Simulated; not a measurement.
**Single-point calculation of MgSiH₄S**

System: MgSiH₄S.
Method: RKS PBE-D4/def2-TZVPP.

The geometry comes from this level: PBE0-D4/def2-TZVP.

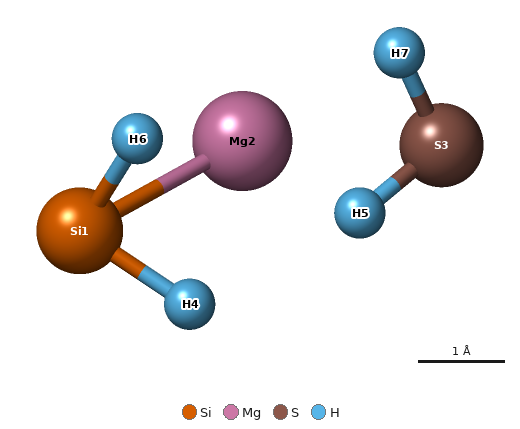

Fig. 1: The input geometry (ball-and-stick view, seen at a tilt; atoms are numbered from 1 in the order of the input). Sticks mark near contacts. Bond lengths as drawn: H–S 1.34 to 1.35 Å, H–Si 1.56 Å and Mg–Si 2.51 Å.

Input file:
```yaml
crystal:
  periodic: [false, false, false]
  atoms:
    - {symbol: Si, position_ang: [-1.119326, 0.880936, -0.263917]}
    - {symbol: Mg, position_ang: [0.463901, -0.899705, -1.065723]}
    - {symbol: S, position_ang: [1.740963, -1.973004, 1.542220]}
    - {symbol: H, position_ang: [-1.290342, -0.399357, 0.612580]}
    - {symbol: H, position_ang: [0.693840, -1.217735, 1.928294]}
    - {symbol: H, position_ang: [0.266685, 1.078210, 0.423317]}
    - {symbol: H, position_ang: [2.576740, -0.922016, 1.585420]}
basis:
  gaussian: {orbitals: def2-TZVPP}
hamiltonian: {xc: pbe, dispersion: d4}
```

Machine: 2 threads of AMD EPYC, 15 GiB of memory available, shared host.

Command:
```bash
dft run in.yaml --threads 2 --pin off --events-out ev --progress --plain --max-ram 4352MiB
```

Log:
```
Functional definition: PBE
  name "PBE"
  cite "Perdew, Burke & Ernzerhof, Phys. Rev. Lett. 77, 3865 (1996) doi:10.1103/PhysRevLett.77.3865"
  parent pbe
  parameter kappa = 0.804
  parameter beta = 0.06672455060314922
  exchange = pbe_x(kappa = kappa, mu = beta*pi^2/3)
  correlation = pbe_c(beta = beta)
1096 factors; their error is unknown
mean field evaluation 1: about -24203.1862 eV, gradient 3.5e1 eV
mean field evaluation 2: about -24148.2195 eV, gradient 1.0e2 eV
mean field evaluation 4: about -24208.8906 eV, gradient 1.1e1 eV
mean field evaluation 8: about -24209.5347 eV, gradient 7.7e-2 eV
mean field evaluation 16: about -24209.5108 eV, gradient 6.7e-5 eV
mean field -24209.51084076 eV, -889.6831136021 hartree, gradient 6.7e-5 eV, S^2 0.000000; 0 other end points of the search recorded, 0 dependent functions left out
reference -24209.51088244 eV, -889.6831151338 hartree; 23, 23 occupied and 149, 149 virtual orbitals, 1096 factors
Total energy: -24209.68579199 eV, -889.6895429411 hartree
```

Results in brief:

- outcome: converged
- total energy: −24209.6858 eV
- mean-field energy: −24209.5109 eV
- dispersion energy: −0.1749 eV
- SCF solution under orbital rotations: stable
- wall time: 0.65 s (CPU time 1.2 s)
- peak memory: 0.22 GiB
